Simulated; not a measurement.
# Cu2Se (Fm-3m): following an unstable mode

Wanted: the energy along a soft mode of Cu2Se (Fm-3m) and the structure at the end.

Method: DFT PBEsol, scalar-relativistic, plane waves, PAW; PAW set soft_1.

**1. The starting structure**

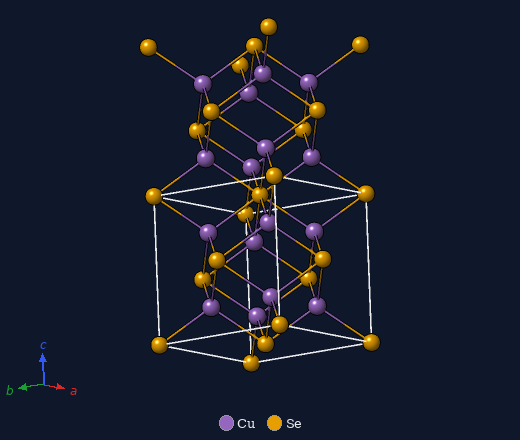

Start, viewed from a free direction; copper purple, selenium orange. 1×1×2 cells are drawn. This picture shows the conventional cell, with its axes. Some periodic images of atoms are drawn too.

**2. Response at finite wavevector**

The cell comes from relaxations at this level that are not shown. Stability and thermal properties need the whole zone. Linear response on a 4×4×4 q mesh gives force constants as far as a supercell of that size would.

The input, input.yaml:

```yaml
crystal:
  lattice:
    - [0.0, 2.8591522412, 2.8591522412]
    - [2.8591522412, 0.0, 2.8591522412]
    - [2.8591522412, 2.8591522412, 0.0]
  atoms:
    - { symbol: Cu, position: [0.75, 0.75, 0.75] }
    - { symbol: Cu, position: [0.25, 0.25, 0.25] }
    - { symbol: Se, position: [0.0, 0.0, 0.0] }
kpoints:
  mp_grid: { grid: [12, 12, 12] }
hamiltonian:
  xc: pbesol
  pseudopotentials: { kind: paw, paw: { folder: soft_1 }, xc_functional: pbe }
scf:
  occupations: { method: methfessel_paxton, width: 0.2 }
output:
  eigenvalues: true
phonons:
  method: dfpt
  qmesh: [4, 4, 4]
  temperatures: { t_max: 1000, t_step: 50 }
  qpath:
    path:
      - [[0.0, 0.0, 0.0], [0.5, 0.0, 0.5], [0.625, 0.25, 0.625]]
      - [[0.375, 0.375, 0.75], [0.0, 0.0, 0.0], [0.5, 0.5, 0.5], [0.5, 0.25, 0.75], [0.5, 0.0, 0.5]]
    npoints: 10
```

Run with:

```console
$ dft run input.yaml --threads 4 --pin off --max-ram 10240MiB --backend cpu --events-out ev --progress --plain --runs-dir out
```

Numbers of over 12 decimals in the logs are rounded to 6 here.

The log of the run:

```text
Warning: phonons: the dynamical matrix that this run interpolates holds no multipole term above the dipole-dipole one, and a site of this crystal is no centre of inversion, so its interpolated transverse optical and acoustic branches and sound speeds can stay off near Gamma, and the density of states and the thermodynamics with them. What a run solves at a wave vector of phonons.qpoints, Gamma apart, where the deck admits one, is free of this, and under fd what a larger phonons.supercell samples
Engine: dft, aarch64-unknown-linux-gnu
Pseudopotentials: kind: paw
Pseudopotential: Cu, paw, valence charge 19, recommended cutoff 420 eV (normal), soft_1/Cu.paw
Pseudopotential: Se, paw, valence charge 16, recommended cutoff 420 eV (normal), soft_1/Se.paw
Functional definition: PBEsol
  exchange = pbesol_x
  correlation = pbesol_c
Crystal: 3 atoms, lattice volume = 46.746 Å³
Basis set: ecut = 420 eV, 941 PW (Γ), exchange–correlation on 60×60×60 points (8 copies of the dense FFT grid, shifted against one another)
Bands: 33, of which v1, the nominal top of the filled ones, is band 27 counted from 1 (26 counted from 0)
Symmetry: 48 space group operations
k-points: 72 of 1728
Non-local potential: Cu, projectors of the file, l = 0: 3, l = 1: 2, l = 2: 3, l = 3: 1
Non-local potential: Se, projectors of the file, l = 0: 2, l = 1: 2, l = 2: 3, l = 3: 1
PAW form: soft (Blöchl's): semilocal exchange-correlation on the pseudo side does not see the compensation charge
PAW frozen core: Cu, regenerated for the run's functional, and the local potential with it (the file was generated under x = pbe(κ = 0.804, μ = 0.219515), c = pbe(β = 0.066725))
PAW frozen core: Se, regenerated for the run's functional, and the local potential with it (the file was generated under x = pbe(κ = 0.804, μ = 0.219515), c = pbe(β = 0.066725))
PAW one-centre angular grid: Cu, 590 points (default); XC on 64 Gauss nodes
PAW one-centre angular grid: Se, 590 points (default); XC on 64 Gauss nodes
Initial density: superposition of atomic densities (chi_scale 0.1, normalization cell, long waves kept (reshape's long-wave potential 0.00 eV rms))
Initial wavefunctions: pseudopotential atomic-orbital guess
Functional: x = pbesol(κ = 0.804, μ = 0.123457), c = pbesol(β = 0.046)
SCF iter   1: F=—  HF=-18601.944204 eV  |F-HF|=—  |Δ(HF+E_count)|=         —  Δρ=4.43e-2  dr2=9.05e-1  ethr=3.10e-3  ⟨swp⟩=4.1  Hψ=7987  notcnv=0
preconditioner: auto → Kerker (q_TF=auto, 2.795 Å⁻¹)  [metal: Δε(μ)=0.015 eV  Ē_g=9.757 eV  σ=0.200 eV  W_gap=0.06  n_scr=14 (ndim 8)  ℏωp=28.7 eV  f_vac=0.060  D(μ)=0.36/eV (n_scr^D=0)]
SCF iter   2: F=—  HF=-18601.790418 eV  |F-HF|=—  |Δ(HF+E_count)|=   1.54e-1  S|Δr|=    0.00e0  Δρ=2.38e-2  dr2=2.89e-1  ethr=1.68e-3  ⟨swp⟩=3.0  Hψ=4637  notcnv=0  defer=90
SCF iter   3: F=—  HF=-18601.819858 eV  |F-HF|=—  |Δ(HF+E_count)|=   2.94e-2  S|Δr|=    0.00e0  Δρ=4.70e-2  dr2=5.84e-1  ethr=5.35e-4  ⟨swp⟩=2.0  Hψ=4410  notcnv=0  defer=90
SCF iter   4: F=—  HF=-18601.671664 eV  |F-HF|=—  |Δ(HF+E_count)|=   1.48e-1  S|Δr|=    0.00e0  Δρ=5.55e-3  dr2=4.53e-3  ethr=5.35e-4  ⟨swp⟩=2.6  Hψ=5008  notcnv=0  defer=90
SCF iter   5: F=—  HF=-18601.672704 eV  |F-HF|=—  |Δ(HF+E_count)|=   1.04e-3  S|Δr|=    0.00e0  Δρ=1.64e-3  dr2=4.29e-4  ethr=8.39e-6  ⟨swp⟩=2.0  Hψ=4232  notcnv=0  defer=90
SCF iter   6: F=—  HF=-18601.675116 eV  |F-HF|=—  |Δ(HF+E_count)|=   2.41e-3  S|Δr|=    0.00e0  Δρ=1.35e-3  dr2=3.66e-4  ethr=7.94e-7  ⟨swp⟩=2.0  Hψ=4234  notcnv=0  defer=90
SCF iter   7: F=—  HF=-18601.675335 eV  |F-HF|=—  |Δ(HF+E_count)|=   2.19e-4  S|Δr|=    0.00e0  Δρ=1.13e-4  dr2=3.55e-6  ethr=6.78e-7  ⟨swp⟩=2.0  Hψ=3657  notcnv=0  defer=90
SCF iter   8: F=—  HF=-18601.675340 eV  |F-HF|=—  |Δ(HF+E_count)|=   4.60e-6  S|Δr|=    0.00e0  Δρ=5.81e-5  dr2=8.81e-7  ethr=6.58e-9  ⟨swp⟩=2.0  Hψ=4103  notcnv=0  defer=90
SCF iter   9: F=—  HF=-18601.675340 eV  |F-HF|=—  |Δ(HF+E_count)|=   6.26e-8  S|Δr|=    0.00e0  Δρ=1.66e-5  dr2=1.22e-7  ethr=1.63e-9  ⟨swp⟩=2.0  Hψ=2688  notcnv=0  defer=90
SCF iter  10: F=—  HF=-18601.675340 eV  |F-HF|=—  |Δ(HF+E_count)|=   1.85e-8  S|Δr|=    0.00e0  Δρ=2.84e-6  dr2=4.66e-9  ethr=2.27e-10  ⟨swp⟩=2.1  Hψ=2670  notcnv=0  defer=90
[...]
SCF 1 converged in 13 iterations: F = -18601.675340 eV  dr2 = 2.59e-12
  greatest PAW one-centre occupation: 1.000 electrons in one spin orbital (limit 2), on the Cu atom at site 1 (counted from 0), in its partial waves of l = 0
Initial density: read from a saved state, or passed on in memory by an earlier SCF of this step, an earlier step, the calling program or the single point that the run made first
[...]
SCF iter   1: F=—  HF=-18601.675341 eV  |F-HF|=—  |Δ(HF+E_count)|=         —  Δρ=1.71e-7  dr2=9.59e-12  ethr=2.76e-8  ⟨swp⟩=3.0  Hψ=15116  notcnv=0
eigensolver tolerance schedule: the retry pair's looser diagonalisation over-reported the residual by 1550876.61 of it (diagonalisation noise at an unbounded share of the residual, at the tolerance the schedule requests for it); recorded, not acted on — ethr = c·dr2/N_el stays at c = 1.0e-1
preconditioner: auto → Kerker (q_TF=auto, 2.795 Å⁻¹)  [metal: Δε(μ)=0.093 eV  Ē_g=9.760 eV  σ=0.200 eV  W_gap=0.38  n_scr=14 (ndim 8)  ℏωp=28.7 eV  f_vac=0.071  D(μ)=0.24/eV (n_scr^D=0)]
SCF iter   2: F=—  HF=-18601.675340 eV  |F-HF|=—  |Δ(HF+E_count)|=   1.20e-6  S|Δr|=    0.00e0  Δρ=8.95e-8  dr2=2.81e-12  ethr=1.00e-12  ⟨swp⟩=4.0  Hψ=11872  notcnv=0
SCF iter   3: F=-18601.675340 eV  HF=-18601.675340 eV  |F-HF|=7.28e-12  |Δ(HF+E_count)|=  7.28e-12  S|Δr|=    0.00e0  Δρ=6.44e-8  dr2=7.02e-13  ethr=1.00e-12  ⟨swp⟩=1.1  Hψ=5055  notcnv=0
SCF 2 converged in 3 iterations: F = -18601.675340 eV  dr2 = 7.02e-13
k-points: 163 of 1728 (irreducible under 8 space group operations, time reversal used)
iter 1 solved again at ethr=7.90e-8 eV; its pass at ethr=3.10e-3 eV (dr2=4.27e-5 eV) is discarded
SCF iter   1: F=—  HF=-18601.675500 eV  |F-HF|=—  |Δ(HF+E_count)|=         —  Δρ=2.13e-4  dr2=1.32e-5  ethr=7.90e-8  ⟨swp⟩=3.0  Hψ=31410  notcnv=0  defer=645
preconditioner: auto → none  [insulator: Δε(μ)=0.000 eV  Ē_g=9.763 eV  n_scr=14 (ndim 8)  ℏωp=28.7 eV  f_vac=0.071  ε∞_Penn≈9.7]
SCF iter   2: F=—  HF=-18601.675502 eV  |F-HF|=—  |Δ(HF+E_count)|=   1.98e-6  Δρ=2.69e-4  dr2=1.95e-5  ethr=2.44e-8  ⟨swp⟩=2.0  Hψ=9347  notcnv=0  defer=319
SCF iter   3: F=—  HF=-18601.675497 eV  |F-HF|=—  |Δ(HF+E_count)|=   5.00e-6  Δρ=4.42e-5  dr2=5.58e-7  ethr=2.44e-8  ⟨swp⟩=2.0  Hψ=6931  notcnv=0  defer=258
SCF iter   4: F=—  HF=-18601.675495 eV  |F-HF|=—  |Δ(HF+E_count)|=   1.76e-6  Δρ=9.98e-6  dr2=2.20e-8  ethr=1.03e-9  ⟨swp⟩=2.4  Hψ=6600  notcnv=0  defer=240
SCF iter   5: F=—  HF=-18601.675495 eV  |F-HF|=—  |Δ(HF+E_count)|=   3.50e-9  Δρ=1.56e-6  dr2=4.42e-10  ethr=4.07e-11  ⟨swp⟩=1.1  Hψ=5155  notcnv=0  defer=240
SCF iter   6: F=-18601.675495 eV  HF=-18601.675495 eV  |F-HF|=0.00e0  |Δ(HF+E_count)|=  3.64e-11  Δρ=3.64e-7  dr2=2.45e-11  ethr=1.00e-12  ⟨swp⟩=7.4  Hψ=16497  notcnv=0
WARN: a fill by count may have filled part of one level: at k-index 0 the highest filled band, 13.380080 eV, and the lowest empty band, 13.380080 eV, stand 1.066e-14 eV apart, within the solve's uncertainty, 1.000e-5 eV. If they are one level, whatever splits it, however little, can move the result. A smearing (`scf.occupations.method` with a `width`) well over the split that the run's distortions make, where the dec [...]
SCF 3 converged in 6 iterations: F = -18601.675495 eV  dr2 = 2.45e-11
NSCF: frozen V_eff on 163 k-points
NSCF: frozen V_eff on 42 k-points
phonons: the run's symmetry doesn't show that the Born effective charges vanish, and it interpolates frequencies without the dipole-dipole term. In a polar insulator or semiconductor they then lack LO-TO splitting, and the branches near Gamma, sound speeds, density of states, thermodynamics and thermal conductivity can be off. Where the input admits it, phonons.dielectric: true or phonons.non_analytic_term supplies t [...]
NSCF: frozen V_eff on 72 k-points
NSCF: frozen V_eff on 163 k-points
DFPT response loops at q = (0, 0, 0) (fractional): preconditioner auto → Kerker (q_TF=auto, 2.795 Å⁻¹) (partly filled bands, converged f_vac=0.071); β = 1.00, the filter's whole step (`scf.mixing.beta` (0.50) is not read by the response loops under this deck's `scf.mixing.preconditioner`; to damp them name `kerker` or `kerker_dos`, under which they read `scf.mixing.beta`, and type it under 1.00, their step now; both keys bind the ground state too); Broyden in place of MSR1
NSCF: frozen V_eff on 1872 k-points
DFPT response loops at q = (0, 0, 0.25) (fractional): mixed as the last ones told, above
NSCF: frozen V_eff on 952 k-points
DFPT response loops at q = (0, 0, -0.5) (fractional): mixed as the last ones told, above
NSCF: frozen V_eff on 1020 k-points
DFPT response loops at q = (0, 0.25, 0.25) (fractional): mixed as the last ones told, above
NSCF: frozen V_eff on 3456 k-points
DFPT response loops at q = (0, 0.25, -0.5) (fractional): mixed as the last ones told, above
NSCF: frozen V_eff on 1872 k-points
DFPT response loops at q = (0, 0.25, -0.25) (fractional): mixed as the last ones told, above
NSCF: frozen V_eff on 560 k-points
DFPT response loops at q = (0, -0.5, -0.5) (fractional): mixed as the last ones told, above
NSCF: frozen V_eff on 1020 k-points
DFPT response loops at q = (0.25, -0.5, -0.25) (fractional): mixed as the last ones told, above
SCF converged after 13 iterations
Stability not checked: this state was not tested for a lower state beside it, because cold or Methfessel-Paxton smearing, or corrected tetrahedra, fill the levels in a way that the test cannot read (fill_not_monotonic; see scf.lower_state_search)
Free energy (F): -18601.675340 eV
Harris-Foulkes:  -18601.675340 eV  (|F-HF|=7.28e-12)
Internal energy: -18601.675267 eV  (E = F + TS)
E sigma→0 (E₀):  -18601.675322 eV
Entropy (-TS):   -0.000072 eV (-0.024 meV/atom)
Fermi energy:    13.348884 eV
Step filling:    the computed levels leave a gap of 0.0000 eV = 0.0 smearing widths at the electron count; against every level under it full and every level over it empty, smearing changes F+E_penalty+E_count by +0.158 meV and its σ→0 estimate by +0.176 meV
--- Per-component energies (eV) ---
  E_band       = -1179.769432
  E_kinetic    = 634.243524
  E_local      = -12586.500971  (includes V_loc(G=0)·N_el)
  E_nonlocal   = 1449.924594
  E_hartree    = 5639.826735
  E_xc         = -220.199968
  E_vxc        = -266.186520  (∫ρ·V_xc dr)
  E_paw        = -5656.235816  (= ΣΔE_a)
  E_vpaw       = -1690.904837  (= ΣTr[D̂ρ^β])
  E_aug_tail   = 0.001138  (compensation charges beyond the density's cutoff)
  E_ewald      = -7864.155362
  E_core_change = 1.420857  (= ΣΔE_core)
  E_smearing   = -0.000072  (= −TS)
  E_closure    = 0.000000  (closes the sum)
  Σ components = -18601.675340   (vs F -18601.675340, Δ=0.00e0)
--- Band table (eV; the first three rows and the last of 72) ---
  k-point 0: bands = [... 23 lower, 11.1704, 12.1565, 13.3780, 13.3780, 13.3780, 16.3016, 16.3016, 16.3016, ... 2 higher]
  k-point 1: bands = [... 23 lower, 11.1257, 12.0557, 13.2851, 13.2851, 13.4155, 16.2733, 16.4984, 16.4984, ... 2 higher]
  k-point 2: bands = [... 23 lower, 11.0020, 11.7412, 13.0900, 13.0900, 13.4707, 16.5061, 16.9465, 16.9465, ... 2 higher]
  k-point 71: bands = [... 23 lower, 10.6082, 10.6510, 11.3749, 11.3749, 17.3268, 17.5409, 17.5409, 17.6310, ... 2 higher]
--- Phonons (Γ-DFPT): 2 representative perturbations + reference (Σ response iterations 6) ---
  ASR residual: 6.223e-5 → 0.000e0 eV/Å²; symmetrization residual: 1.849e-6 eV/Å²
  ASR residual per site (eV/Å²): 6.22e-5 6.22e-5 2.33e-5
  Γ frequencies (cm⁻¹): 0.00 0.00 0.00 96.39 96.39 96.39 106.30 106.30 106.30
--- Phonons (arbitrary-q DFPT): 8 irreducible q on the 4×4×4 mesh ---
  q = [0.0000, 0.0000, 0.0000] (star 1, of the zone-centre solve; hermiticity 2.13e-6, symmetrization 2.49e-11): 0.00 0.00 0.00 96.39 96.39 96.39 106.30 106.30 106.30
  q = [0.0000, 0.0000, 0.2500] (star 8, 2 solved perturbations on 936 of 1728 k-point pairs; hermiticity 1.72e-6, symmetrization 8.92e-12): -21.55 -21.55 69.13 100.65 100.65 103.61 138.21 138.21 181.20
  q = [0.0000, 0.0000, -0.5000] (star 4, 2 solved perturbations on 476 of 1728 k-point pairs; hermiticity 2.19e-6, symmetrization 7.09e-12): -42.66 -42.66 41.26 101.16 101.16 125.77 154.81 154.81 202.08
  q = [0.0000, 0.2500, 0.2500] (star 6, 4 solved perturbations in 1608 linear systems a pass and spin channel, the states on 510 of 1728 k-point pairs; hermiticity 9.15e-7, symmetrization 9.23e-13): -29.26 -29.26 92.29 95.11 95.11 99.49 163.46 163.46 175.34
  q = [0.0000, 0.2500, -0.5000] (star 24, 4 solved perturbations in 5328 linear systems a pass and spin channel, the states on 1728 of 1728 k-point pairs; hermiticity 1.27e-6, symmetrization 4.90e-13): -49.26 6.65 68.99 93.18 99.00 118.84 175.84 183.00 198.16
  q = [0.0000, 0.2500, -0.2500] (star 12, 4 solved perturbations in 2892 linear systems a pass and spin channel, the states on 936 of 1728 k-point pairs; hermiticity 1.04e-6, symmetrization 8.14e-13): -34.03 42.51 57.13 89.16 101.89 115.22 161.27 182.98 195.14
  q = [0.0000, -0.5000, -0.5000] (star 3, 4 solved perturbations in 886 linear systems a pass and spin channel, the states on 280 of 1728 k-point pairs; hermiticity 5.61e-7, symmetrization 7.62e-13): -63.99 -63.99 86.91 99.38 99.38 123.01 187.91 187.91 190.98
  q = [0.2500, -0.5000, -0.2500] (star 6, 4 solved perturbations in 1544 linear systems a pass and spin channel, the states on 510 of 1728 k-point pairs; hermiticity 3.12e-7, symmetrization 1.42e-12): -45.78 54.28 54.28 79.22 106.53 116.91 192.85 192.85 193.47
  sum rule: each row above includes the acoustic sum rule's correction from the zone centre's row sums; it moved no ω² by more than (0.52 cm⁻¹)²
  mesh force constants: q→R imaginary residual 4.07e-18; ASR residual 6.223e-5 → 0.000e0 eV/Å²; symmetrization residual 1.776e-15 eV/Å²
  interpolated dispersion: 62 rows × 9 modes
  density of states and harmonic sums: on the 20×20×20 q-mesh, interpolated from the force constants of a 4×4×4 supercell (no non-analytic term)
  largest difference from the sums on the solved wave vectors: F 1.57e-2 eV, S 1.84e-5 and C_V 1.82e-6 eV/K
  zero-point energy: 0.057162 eV/cell   skipped modes (ω ≤ 0): 355, of them read as no rigid motion or as one in doubt: 352 (1.345e0 modes/cell left out, lowest -63.99 cm⁻¹)   left out of the sums: 1.50e-1 of the cell's modes: C_V's classical limit lies that fraction below 3 k_B per atom; for a crystal, a wire or a layer, F and S can be off by more, and a phonons.interpolated_qmesh denser along its periods is the remedy for the sampling
```

Wall time 14 min (4 threads of Arm Neoverse V1, shared host); peak memory 6 GiB.

Numbers from this step:

| Property | Result |
| --- | --- |
| volume per atom | 15.58 Å³ |
| gap on the k-mesh | 0 eV |
| sum-rule residual before enforcement | 6.22e-5 eV/Å² |
| lowest frequency on the path | -63.99 cm⁻¹ |
| point group | m-3m |
| highest frequency on the path or at a solved wavevector | 202.1 cm⁻¹ |
| highest optical mode at the zone centre (no LO-TO term) | 106.3 cm⁻¹ |
| lowest optical zone-centre mode | 96.39 cm⁻¹ |
| lowest mode on the q mesh (acoustic modes at Γ apart) | -63.99 cm⁻¹ |

Frequencies (cm⁻¹) solved at each irreducible wavevector; negative means imaginary. Frequencies by wavevector, by row:

```csv
q in reciprocal lattice units,star,mode 1,mode 2,mode 3,mode 4,mode 5,mode 6,mode 7,mode 8,mode 9
0 0 0,1,0,0,0,96.4,96.4,96.4,106.3,106.3,106.3
0 0 0.25,8,-21.6,-21.6,69.1,100.7,100.7,103.6,138.2,138.2,181.2
0 0 -0.5,4,-42.7,-42.7,41.3,101.2,101.2,125.8,154.8,154.8,202.1
0 0.25 0.25,6,-29.3,-29.3,92.3,95.1,95.1,99.5,163.5,163.5,175.3
0 0.25 -0.5,24,-49.3,6.7,69,93.2,99,118.8,175.8,183,198.2
0 0.25 -0.25,12,-34,42.5,57.1,89.2,101.9,115.2,161.3,183,195.1
0 -0.5 -0.5,3,-64,-64,86.9,99.4,99.4,123,187.9,187.9,191
0.25 -0.5 -0.25,6,-45.8,54.3,54.3,79.2,106.5,116.9,192.8,192.8,193.5
```

Interpolated from a 4×4×4 q mesh. Phonon branches along the path, in cm⁻¹:

```csv
point,branch 1,branch 2,branch 3,branch 4,branch 5,branch 6,branch 7,branch 8,branch 9
Γ,0,0,0,96,96,96,106,106,106
X,-64,-64,87,99,99,123,188,188,191
U,-56,-20,71,92,101,119,182,193,198
jump to K,-56,-20,71,92,101,119,182,193,198
Γ,0,0,0,96,96,96,106,106,106
L,-43,-43,41,101,101,126,155,155,202
W,-46,54,54,79,106,117,193,193,194
X,-64,-64,87,99,99,123,188,188,191
```

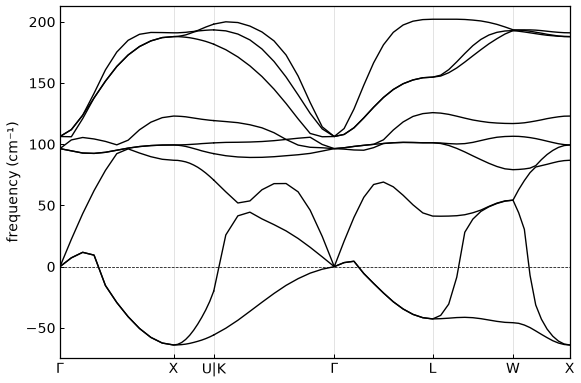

Phonon branches along the path.

Symmetry leaves 8 wavevectors to solve. The lowest mode among them, the acoustic zeros apart, lies at q = (0, -0.5, -0.5) and is imaginary, 64.0i cm⁻¹, so the energy falls along it.

**3. The mode frozen in, largest atomic shift 0 Å**

The mode followed lies at q = (0, -0.5, -0.5) with frequency 64.0i cm⁻¹ and is 2-fold degenerate, the softest among the wavevectors solved. At small amplitude the distorted cell has space group no. 11 by a symmetry search on the positions. The undistorted cell that holds it gives the zero of energy on the same k mesh.

System of this step: Cu2Se. It takes space group Fm-3m (No. 225, cubic). Conventional cell: a = 5.718 Å, b = 5.718 Å, c = 5.718 Å, α = 90.00°, β = 90.00°, γ = 90.00°. Cu has 4 Se at 2.48 Å nearest. Se has 8 Cu at 2.48 Å nearest. Farther neighbours and most contacts between anions are not listed.

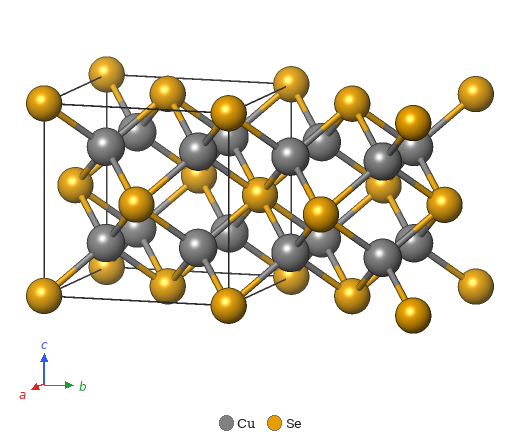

The cell of this step (copper grey, selenium orange). 1×2×1 conventional cells are drawn. Some periodic images of atoms are drawn too.

input.yaml, the sections that differ from step 2:

```yaml
crystal:
  lattice:
    - [0.0, -2.8591522412, -2.8591522412]
    - [0.0, 2.8591522412, -2.8591522412]
    - [5.7183044824, 0.0, 0.0]
  atoms:
    - { symbol: Cu, position: [0.0, 0.5, 0.25] }
    - { symbol: Cu, position: [0.5, 0.0, 0.75] }
    - { symbol: Cu, position: [0.0, 0.5, 0.75] }
    - { symbol: Cu, position: [0.5, 0.0, 0.25] }
    - { symbol: Se, position: [0.5, 0.5, 0.5] }
    - { symbol: Se, position: [0.0, 0.0, 0.0] }
kpoints:
  mp_grid: { grid: [10, 10, 6] }
output:
  forces: true
  stress: true
  eigenvalues: true
# hamiltonian, scf: as in step 2
# phonons: removed
```

The log of the run:

```text
[...]
Crystal: 6 atoms, lattice volume = 93.491 Å³
Basis set: ecut = 420 eV, 1875 PW (Γ), exchange–correlation on 60×60×80 points (8 copies of the dense FFT grid, shifted against one another)
Bands: 65, of which v1, the nominal top of the filled ones, is band 54 counted from 1 (53 counted from 0)
Symmetry: 32 space group operations
[...]
k-points: 84 of 600
[...]
k-point 0: bands = [... 50 lower, 11.3613, 12.1566, 13.3782, 13.3787, 13.3787, 14.6325, 14.6408, 16.3017, ... 7 higher]
  k-point 1: bands = [... 50 lower, 11.3733, 12.0523, 13.1119, 13.1119, 13.7223, 14.6769, 14.7383, 16.0098, ... 7 higher]
  k-point 2: bands = [... 50 lower, 11.4482, 11.8489, 12.5485, 12.5485, 14.4446, 14.8180, 14.9580, 15.4939, ... 7 higher]
  k-point 83: bands = [... 50 lower, 11.3756, 11.3756, 11.3756, 11.3756, 17.3271, 17.3271, 17.5411, 17.5411, ... 7 higher]
[key lines of the parts left out:]
SCF converged after 10 iterations
Free energy (F): -37203.351093 eV
Fermi energy:    13.370089 eV
P = ⅓ Tr σ = -0.0072 GPa (-0.072 kbar)
```

The job ended after 9.7 s (4 threads; peak memory 0.68 GiB; 38 s of CPU time).

This step gave:

* pressure: -0.007233 GPa
* energy from the undistorted cell: 0 meV/atom

The run ends at a pressure of -0.01 GPa.

(Continued in part 2 of 3.)

[Logs are printed without paths, hosts, clocks, repeated set-up lines and the standing remarks that a program may print on its own settings, such as how far it seeks lower states.]

[Hosts, paths, dates, database ids (printed as entryN), source tags and the programs' standing remarks are cut or masked in the printed files.]
